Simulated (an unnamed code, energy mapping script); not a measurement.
# FeBiO3 monolayer: exchange couplings from total energies, part 2 of 3

Wanted: the magnetic order of FeBiO3 monolayer, its couplings and an estimate of its ordering temperature, by LDA+U (0.9 eV).

LDA with U = 0.9 eV on Fe d, ortho-atomic projectors; plane waves, U on orthogonalised atomic orbitals unless named otherwise, collinear spin, no spin–orbit coupling.

So far. Step 4 (Parallel start in cell A (10 atoms)): The run ends ferromagnetic.

## 5. Order 2: compensated +−, cell A of 10 atoms

This order reverses 2 of the 4 neighbours at 3.75 Å and 4 of the 4 neighbours at 5.30 Å, counted for an average magnetic atom.

The input, input.yaml:

```yaml
crystal:
  lattice:
    - [3.751415, 0.0, 0.0]
    - [0.0, 7.50283, 0.0]
    - [0.0, 0.0, 18.940944]
  atoms:
    - { symbol: Fe, position: [0.0, 0.0, 0.506095], spin: 4.0 }
    - { symbol: Fe, position: [0.0, 0.5, 0.506095], spin: -4.0 }
    - { symbol: Bi, position: [0.5, 0.25, 0.395968] }
    - { symbol: Bi, position: [0.5, 0.75, 0.395968] }
    - { symbol: O, position: [0.0, 0.0, 0.604032] }
    - { symbol: O, position: [0.0, 0.5, 0.604032] }
    - { symbol: O, position: [0.5, 0.0, 0.468545] }
    - { symbol: O, position: [0.5, 0.5, 0.468545] }
    - { symbol: O, position: [0.0, 0.25, 0.468545] }
    - { symbol: O, position: [0.0, 0.75, 0.468545] }
magnetization:
  spin_polarized: true
kpoints:
  mp_grid: { grid: [10, 5, 1] }
hamiltonian:
  xc: lda
  hubbard:
    sites:
      - { species: Fe, l: d, u_eff: 0.9 }
      - { site: 0, l: d, u_eff: 0.9, starting_ns: [{ spin: up, occupation_matrix: fe1_major }, { spin: down, occupation_matrix: fe1_minor }] }
      - { site: 1, l: d, u_eff: 0.9, starting_ns: [{ spin: up, occupation_matrix: fe1_minor }, { spin: down, occupation_matrix: fe1_major }] }
    projectors: ortho-atomic
    occupation_matrices:
      fe1_major:
        matrix:
          - [0.911, 0.0, 0.0, 0.0, 0.0]
          - [0.0, 0.962, 0.0, 0.0, 0.0]
          - [0.0, 0.0, 0.962, 0.0, 0.0]
          - [0.0, 0.0, 0.0, 0.89, 0.0]
          - [0.0, 0.0, 0.0, 0.0, 0.992]
      fe1_minor:
        matrix:
          - [0.383, 0.0, 0.0, 0.0, 0.0]
          - [0.0, 0.427, 0.0, 0.0, 0.0]
          - [0.0, 0.0, 0.427, 0.0, 0.0]
          - [0.0, 0.0, 0.0, 0.279, 0.0]
          - [0.0, 0.0, 0.0, 0.0, 0.078]
scf:
  occupations: { method: fermi_dirac, width: 0.05 }
output:
  eigenvalues: true
  write_density: true
  write_potential: true
  elf: true
  volumetric_format: npy
```

Started as:

```console
> dft run input.yaml --threads 4 --pin off --max-ram 8192MiB --backend cpu --events-out ev --progress --plain --runs-dir out
```

Numbers of over 12 decimals in the logs are rounded to 6 here.

Output:

```text
[...]
Crystal: 10 atoms, lattice volume = 533.116 Å³
Basis set: ecut = 420 eV, 10443 PW (Γ)
Bands: 64, of which v1, the nominal top of the filled ones, is band 49 counted from 1 (48 counted from 0)
Symmetry: 4 space group operations
[...]
k-points: 18 of 50
[...]
Starting moments: Σ|m| = 8 μB on 2 of 10 sites
Starting magnetic order: antiferromagnet; a translation exchanges its spin sublattices: spin-degenerate at every k-point
[...]
SCF iter   1: F=—  HF=-36345.399579 eV  |F-HF|=—  |Δ(HF+E_count)|=         —  Δρ=4.72e-2 (↑4.72e-2 ↓4.72e-2)  dr2=9.57e1  dr2_m=1.52e0  M=0.000 μB ∫|m|=9.531 μB  β_m=1.00  ethr=3.10e-3  ⟨swp⟩=7.9  Hψ=4790  notcnv=0  defer=10
[...]
SCF iter  39: F=-36330.215329 eV  HF=-36330.215329 eV  |F-HF|=2.76e-10  |Δ(HF+E_count)|=  1.82e-10  Δρ=8.96e-8 (↑8.96e-8 ↓8.96e-8)  dr2=2.77e-10  dr2_m=1.86e-11  M=0.000 μB ∫|m|=8.262 μB  ethr=3.40e-12  ⟨swp⟩=1.0  Hψ=2316  notcnv=0
SCF 1 converged in 39 iterations: F = -36330.215329 eV  dr2 = 2.77e-10
[...]
SCF converged after 39 iterations
[...]
Magnetization: 0.0000 μB (49.0000 up, 49.0000 down)
Absolute magnetization: 8.2689 μB (∫|ρ↑−ρ↓|, with the PAW one-centre terms)
[...]
Per-site moments (μB) at R_I (Å): [(2.888591, 0.765195), (-2.888591, 0.765195), (-4.0751602125351644e-17, 0.959275), (1.5254666333355924e-18, 0.959275), (0.567923, 0.765195), (-0.567923, 0.765195), (0.0090368, 0.827485), (-0.0090368, 0.827485), (-2.3879543584570375e-16, 0.827485), (2.4932977285246867e-16, 0.827485)]
Free energy (F): -36330.215329 eV
[...]
Internal energy: -36330.131126 eV  (E = F + TS)
E sigma→0 (E₀):  -36330.173227 eV
Entropy (-TS):   -0.084203 eV (-8.420 meV/atom)
Fermi energy:    -1.842575 eV
[...]
--- Specified on-site occupations, and those of the state reported ---
  electrons in the specified blocks: 12.6220 specified, 12.6348 found
[...]
--- Band table (eV; the first three rows and the last of 36) ---
  k-point 0 ↑: bands = [... 45 lower, -2.2878, -2.2656, -2.2040, -2.0139, -1.8098, -1.5155, -1.1419, 0.0438, ... 11 higher]
  k-point 1 ↑: bands = [... 45 lower, -2.2655, -2.2165, -2.0981, -1.8896, -1.8108, -1.4735, -1.1377, -0.1551, ... 11 higher]
  k-point 2 ↑: bands = [... 45 lower, -2.2654, -2.2233, -1.8318, -1.8126, -1.6888, -1.3165, -1.1309, -0.7089, ... 11 higher]
  k-point 17 ↓: bands = [... 45 lower, -2.5069, -2.4386, -2.2628, -2.1387, -1.8612, -1.2758, -1.2500, -0.5259, ... 11 higher]
Occupation matrices written to <dir>
```

It took 55 s on 4 threads of Arm Neoverse V2, shared host; peak memory 1.9 GiB.

Spin moment in the sphere by atom:

```tsv
atom	spin moment in the sphere (μB)
Fe1	2.89
Fe2	-2.89
Bi3	0.00
Bi4	0.00
O5	0.57
O6	-0.57
O7	0.01
O8	-0.01
O9	0.00
O10	0.00
```

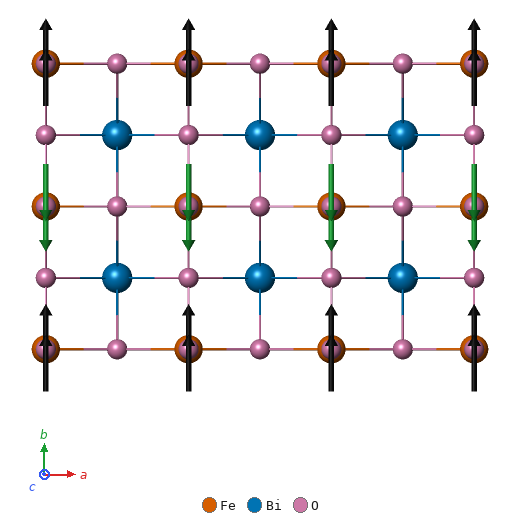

Spin moment in the sphere as arrows, the longest 2.89 μB. Up and down stand for the sign. Arrows give size and sign along the axis of quantisation, drawn up and down the page. Each arrow also spans its atom, so small moments look longer than they are. The two directions have two colours. 3×1×1 cells are drawn. Some periodic images of atoms are drawn too.

The run ends antiferromagnetic, 32.53 meV a magnetic atom below the parallel order of its cell (energies taken at zero occupation width, not the printed F).

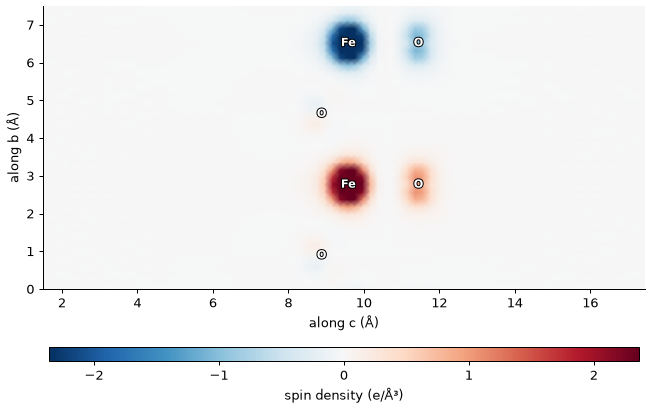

Spin density in the cb plane at fractional x = 0.000, with atoms of Fe and O within 0.2 Å of it. The map starts off the cell's origin, so that atoms lie inside it. The far vacuum is left out of the map.

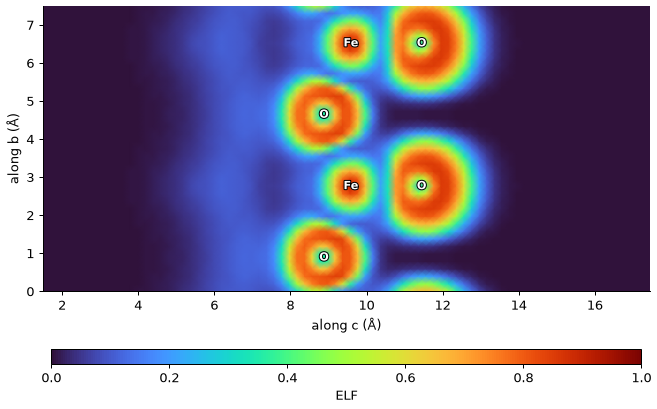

ELF in the cb plane at fractional x = 0.000, with atoms of Fe and O within 0.2 Å of it. It is the smooth field of the valence electrons, not physical close to the nuclei. The map starts off the cell's origin, so that atoms lie inside it. The far vacuum is left out of the map.

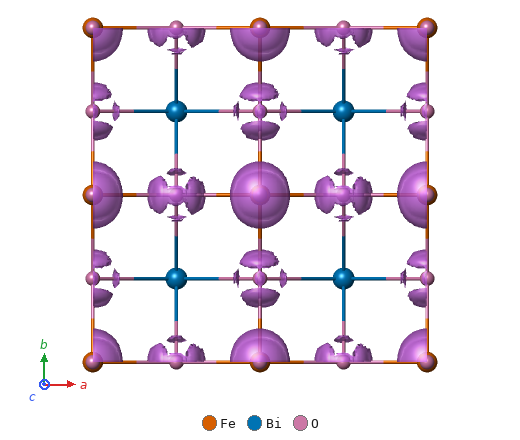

Surface of ELF = 0.82. 2×1×1 cells are drawn.

## 6. Run 3 (parallel; cell B, 10 atoms)

A new cell needs its own zero of energy.

This run holds the same structure in another cell (a 3.751 → 5.305 Å, γ 90.0 → 45.0°).

The input, input.yaml:

```yaml
crystal:
  lattice:
    - [3.751415, 3.751415, 0.0]
    - [0.0, 7.50283, 0.0]
    - [0.0, 0.0, 18.940944]
  atoms:
    - { symbol: Fe, position: [0.0, 0.0, 0.506095], spin: 4.0 }
    - { symbol: Fe, position: [0.0, 0.5, 0.506095], spin: 4.0 }
    - { symbol: Bi, position: [0.5, 0.0, 0.395968] }
    - { symbol: Bi, position: [0.5, 0.5, 0.395968] }
    - { symbol: O, position: [0.0, 0.0, 0.604032] }
    - { symbol: O, position: [0.0, 0.5, 0.604032] }
    - { symbol: O, position: [0.5, 0.75, 0.468545] }
    - { symbol: O, position: [0.5, 0.25, 0.468545] }
    - { symbol: O, position: [0.0, 0.25, 0.468545] }
    - { symbol: O, position: [0.0, 0.75, 0.468545] }
magnetization:
  spin_polarized: true
kpoints:
  mp_grid: { grid: [10, 10, 1] }
hamiltonian:
  xc: lda
  hubbard:
    sites:
      - { species: Fe, l: d, u_eff: 0.9 }
      - { site: 0, l: d, u_eff: 0.9, starting_ns: [{ spin: up, occupation_matrix: fe1_major }, { spin: down, occupation_matrix: fe1_minor }] }
      - { site: 1, l: d, u_eff: 0.9, starting_ns: [{ spin: up, occupation_matrix: fe1_major }, { spin: down, occupation_matrix: fe1_minor }] }
    projectors: ortho-atomic
    occupation_matrices:
      fe1_major:
        matrix:
          - [0.911, 0.0, 0.0, 0.0, 0.0]
          - [0.0, 0.962, 0.0, 0.0, 0.0]
          - [0.0, 0.0, 0.962, 0.0, 0.0]
          - [0.0, 0.0, 0.0, 0.89, 0.0]
          - [0.0, 0.0, 0.0, 0.0, 0.992]
      fe1_minor:
        matrix:
          - [0.383, 0.0, 0.0, 0.0, 0.0]
          - [0.0, 0.427, 0.0, 0.0, 0.0]
          - [0.0, 0.0, 0.427, 0.0, 0.0]
          - [0.0, 0.0, 0.0, 0.279, 0.0]
          - [0.0, 0.0, 0.0, 0.0, 0.078]
scf:
  occupations: { method: fermi_dirac, width: 0.05 }
output:
  eigenvalues: true
```

Output:

```text
[...]
Crystal: 10 atoms, lattice volume = 533.116 Å³
Basis set: ecut = 420 eV, 10431 PW (Γ)
Bands: 64, of which v1, the nominal top of the filled ones, is band 49 counted from 1 (48 counted from 0)
Symmetry: 16 space group operations
[...]
k-points: 21 of 100
[...]
Starting moments: Σ|m| = 8 μB on 2 of 10 sites
[...]
k-point 1 ↑: bands = [... 45 lower, -3.9755, -2.9889, -2.5011, -2.4826, -2.3694, -2.2157, -1.9069, -1.8764, ... 11 higher]
  k-point 2 ↑: bands = [... 45 lower, -4.1472, -2.9419, -2.5435, -2.4677, -2.2991, -2.0311, -1.9731, -1.8813, ... 11 higher]
  k-point 20 ↓: bands = [... 45 lower, -2.2366, -0.9958, -0.9958, -0.4841, -0.4841, -0.1959, -0.1959, 0.3329, ... 11 higher]
Occupation matrices written to <dir>
[key lines of the parts left out:]
SCF converged after 36 iterations
Magnetization: 8.1042 μB (53.0521 up, 44.9479 down)
Free energy (F): -36330.164924 eV
Fermi energy:    -1.851077 eV
```

Run time: 98 s. Hardware: 4 threads; peak memory 1.8 GiB.

The run ends ferromagnetic. For each magnetic atom its energy differs from the parallel run of the first cell by -2.84 meV, an error that one common reference would have brought in.

## 7. Run 4 (compensated +−; cell B, 10 atoms)

This order reverses 4 of the 4 neighbours at 3.75 Å and 0 of the 4 neighbours at 5.30 Å, counted for an average magnetic atom.

Edit input.yaml of step 6 so:

```diff
@@ -7,3 +7,3 @@
     - { symbol: Fe, position: [0.0, 0.0, 0.506095], spin: 4.0 }
-    - { symbol: Fe, position: [0.0, 0.5, 0.506095], spin: 4.0 }
+    - { symbol: Fe, position: [0.0, 0.5, 0.506095], spin: -4.0 }
     - { symbol: Bi, position: [0.5, 0.0, 0.395968] }
@@ -26,3 +26,3 @@
       - { site: 0, l: d, u_eff: 0.9, starting_ns: [{ spin: up, occupation_matrix: fe1_major }, { spin: down, occupation_matrix: fe1_minor }] }
-      - { site: 1, l: d, u_eff: 0.9, starting_ns: [{ spin: up, occupation_matrix: fe1_major }, { spin: down, occupation_matrix: fe1_minor }] }
+      - { site: 1, l: d, u_eff: 0.9, starting_ns: [{ spin: up, occupation_matrix: fe1_minor }, { spin: down, occupation_matrix: fe1_major }] }
     projectors: ortho-atomic
```

Output:

```text
[...]
Crystal: 10 atoms, lattice volume = 533.116 Å³
Basis set: ecut = 420 eV, 10431 PW (Γ)
Bands: 64, of which v1, the nominal top of the filled ones, is band 49 counted from 1 (48 counted from 0)
Symmetry: 8 space group operations
[...]
k-points: 21 of 100
[...]
Starting moments: Σ|m| = 8 μB on 2 of 10 sites
[...]
k-point 1 ↑: bands = [... 45 lower, -2.1981, -2.1897, -2.1396, -2.1085, -1.7117, -1.2701, -1.1331, -0.9574, ... 11 higher]
  k-point 2 ↑: bands = [... 45 lower, -2.1782, -2.1601, -2.0881, -2.0372, -1.5417, -1.4088, -1.0229, -0.8801, ... 11 higher]
  k-point 20 ↓: bands = [... 45 lower, -2.3182, -2.3182, -2.1352, -2.1352, -1.7968, -1.5206, -0.7717, 0.1442, ... 11 higher]
Occupation matrices written to <dir>
[key lines of the parts left out:]
SCF converged after 35 iterations
Magnetization: 0.0000 μB (49.0000 up, 49.0000 down)
Free energy (F): -36330.252524 eV
Fermi energy:    -1.832127 eV
```

Run time: 55 s. Hardware: 4 threads; peak memory 1.7 GiB.

The run ends antiferromagnetic, 53.28 meV a magnetic atom below the parallel order of its cell (energies taken at zero occupation width, not the printed F).

## 8. Order 5: parallel, cell C of 15 atoms

The parallel order again, as the reference for this cell.

The input, input.yaml:

```yaml
crystal:
  lattice:
    - [3.751415, 0.0, 0.0]
    - [0.0, 11.254245, 0.0]
    - [0.0, 0.0, 18.940944]
  atoms:
    - { symbol: Fe, position: [0.0, 0.0, 0.506095], spin: 4.0 }
    - { symbol: Fe, position: [0.0, 0.333333333, 0.506095], spin: 4.0 }
    - { symbol: Fe, position: [0.0, 0.666666667, 0.506095], spin: 4.0 }
    - { symbol: Bi, position: [0.5, 0.166666667, 0.395968] }
    - { symbol: Bi, position: [0.5, 0.5, 0.395968] }
    - { symbol: Bi, position: [0.5, 0.833333333, 0.395968] }
    - { symbol: O, position: [0.0, 0.0, 0.604032] }
    - { symbol: O, position: [0.0, 0.333333333, 0.604032] }
    - { symbol: O, position: [0.0, 0.666666667, 0.604032] }
    - { symbol: O, position: [0.5, 0.0, 0.468545] }
    - { symbol: O, position: [0.5, 0.333333333, 0.468545] }
    - { symbol: O, position: [0.5, 0.666666667, 0.468545] }
    - { symbol: O, position: [0.0, 0.166666667, 0.468545] }
    - { symbol: O, position: [0.0, 0.5, 0.468545] }
    - { symbol: O, position: [0.0, 0.833333333, 0.468545] }
magnetization:
  spin_polarized: true
kpoints:
  mp_grid: { grid: [10, 4, 1] }
hamiltonian:
  xc: lda
  hubbard:
    sites:
      - { species: Fe, l: d, u_eff: 0.9 }
      - { site: 0, l: d, u_eff: 0.9, starting_ns: [{ spin: up, occupation_matrix: fe1_major }, { spin: down, occupation_matrix: fe1_minor }] }
      - { site: 1, l: d, u_eff: 0.9, starting_ns: [{ spin: up, occupation_matrix: fe1_major }, { spin: down, occupation_matrix: fe1_minor }] }
      - { site: 2, l: d, u_eff: 0.9, starting_ns: [{ spin: up, occupation_matrix: fe1_major }, { spin: down, occupation_matrix: fe1_minor }] }
    projectors: ortho-atomic
    occupation_matrices:
      fe1_major:
        matrix:
          - [0.911, 0.0, 0.0, 0.0, 0.0]
          - [0.0, 0.962, 0.0, 0.0, 0.0]
          - [0.0, 0.0, 0.962, 0.0, 0.0]
          - [0.0, 0.0, 0.0, 0.89, 0.0]
          - [0.0, 0.0, 0.0, 0.0, 0.992]
      fe1_minor:
        matrix:
          - [0.383, 0.0, 0.0, 0.0, 0.0]
          - [0.0, 0.427, 0.0, 0.0, 0.0]
          - [0.0, 0.0, 0.427, 0.0, 0.0]
          - [0.0, 0.0, 0.0, 0.279, 0.0]
          - [0.0, 0.0, 0.0, 0.0, 0.078]
scf:
  occupations: { method: fermi_dirac, width: 0.05 }
output:
  eigenvalues: true
```

Output:

```text
[...]
Crystal: 15 atoms, lattice volume = 799.674 Å³
Basis set: ecut = 420 eV, 15675 PW (Γ)
Bands: 96, of which v1, the nominal top of the filled ones, is band 74 counted from 1 (73 counted from 0)
Symmetry: 12 space group operations
[...]
k-points: 18 of 40
[...]
Starting moments: Σ|m| = 12 μB on 3 of 15 sites
[...]
k-point 1 ↑: bands = [... 70 lower, -3.2584, -2.9933, -2.4978, -2.2749, -2.1815, -2.0281, -1.9254, -1.8743, ... 18 higher]
  k-point 2 ↑: bands = [... 70 lower, -3.0466, -3.0466, -2.5168, -2.1033, -2.0818, -2.0818, -1.9337, -1.9337, ... 18 higher]
  k-point 17 ↓: bands = [... 70 lower, -1.1630, -1.1611, -1.0450, -0.5787, -0.4517, -0.4517, -0.4406, -0.4396, ... 18 higher]
Occupation matrices written to <dir>
[key lines of the parts left out:]
SCF converged after 36 iterations
Magnetization: 12.1394 μB (79.5697 up, 67.4303 down)
Free energy (F): -54495.245690 eV
Fermi energy:    -1.851344 eV
```

Run time: 3.5 min. Hardware: 4 threads; peak memory 3.3 GiB.

The run ends ferromagnetic. For each magnetic atom its energy differs from the parallel run of the first cell by -1.98 meV, an error that one common reference would have brought in.

## 9. Run 6 (uncompensated ++−; cell C, 15 atoms)

This order reverses 1.33 of the 4 neighbours at 3.75 Å and 2.67 of the 4 neighbours at 5.30 Å, counted for an average magnetic atom.

Edit input.yaml of step 8 so:

```diff
@@ -8,3 +8,3 @@
     - { symbol: Fe, position: [0.0, 0.333333333, 0.506095], spin: 4.0 }
-    - { symbol: Fe, position: [0.0, 0.666666667, 0.506095], spin: 4.0 }
+    - { symbol: Fe, position: [0.0, 0.666666667, 0.506095], spin: -4.0 }
     - { symbol: Bi, position: [0.5, 0.166666667, 0.395968] }
@@ -32,3 +32,3 @@
       - { site: 1, l: d, u_eff: 0.9, starting_ns: [{ spin: up, occupation_matrix: fe1_major }, { spin: down, occupation_matrix: fe1_minor }] }
-      - { site: 2, l: d, u_eff: 0.9, starting_ns: [{ spin: up, occupation_matrix: fe1_major }, { spin: down, occupation_matrix: fe1_minor }] }
+      - { site: 2, l: d, u_eff: 0.9, starting_ns: [{ spin: up, occupation_matrix: fe1_minor }, { spin: down, occupation_matrix: fe1_major }] }
     projectors: ortho-atomic
```

Output:

```text
[...]
Crystal: 15 atoms, lattice volume = 799.674 Å³
Basis set: ecut = 420 eV, 15675 PW (Γ)
Bands: 96, of which v1, the nominal top of the filled ones, is band 74 counted from 1 (73 counted from 0)
Symmetry: 4 space group operations
[...]
k-points: 18 of 40
[...]
Starting moments: Σ|m| = 12 μB on 3 of 15 sites
[...]
k-point 1 ↑: bands = [... 70 lower, -2.2644, -2.1605, -2.0864, -1.9547, -1.8454, -1.8311, -1.6913, -1.4453, ... 18 higher]
  k-point 2 ↑: bands = [... 70 lower, -2.2643, -2.1342, -2.0310, -1.9161, -1.8460, -1.8303, -1.6882, -1.4401, ... 18 higher]
  k-point 17 ↓: bands = [... 70 lower, -2.1647, -2.0899, -1.4062, -1.2356, -1.2117, -1.1748, -1.0688, -0.4258, ... 18 higher]
Occupation matrices written to <dir>
[key lines of the parts left out:]
SCF converged after 56 iterations
Magnetization: 3.8808 μB (75.4404 up, 71.5596 down)
Free energy (F): -54495.321491 eV
Fermi energy:    -1.843563 eV
```

The job ended after 4.5 min (4 threads; peak memory 3.3 GiB; 17 min of CPU time).

The run ends ferrimagnetic, 32.21 meV a magnetic atom below the parallel order of its cell (energies taken at zero occupation width, not the printed F).

(Part 2 of 3 ends here.)

[Logs and program files are shortened in this print: banners, set-up blocks, solver, clock and traceback lines can be left out without a mark of their own.]

[Logs are printed without paths, hosts, clocks, repeated set-up lines and the standing remarks that a program may print on its own settings, such as how far it seeks lower states.]

[Hosts, paths, dates, database ids (printed as entryN), source tags and the programs' standing remarks are cut or masked in the printed files.]

[Where a cell is said to come from a database of computed structures, the database is the Materials Project.]
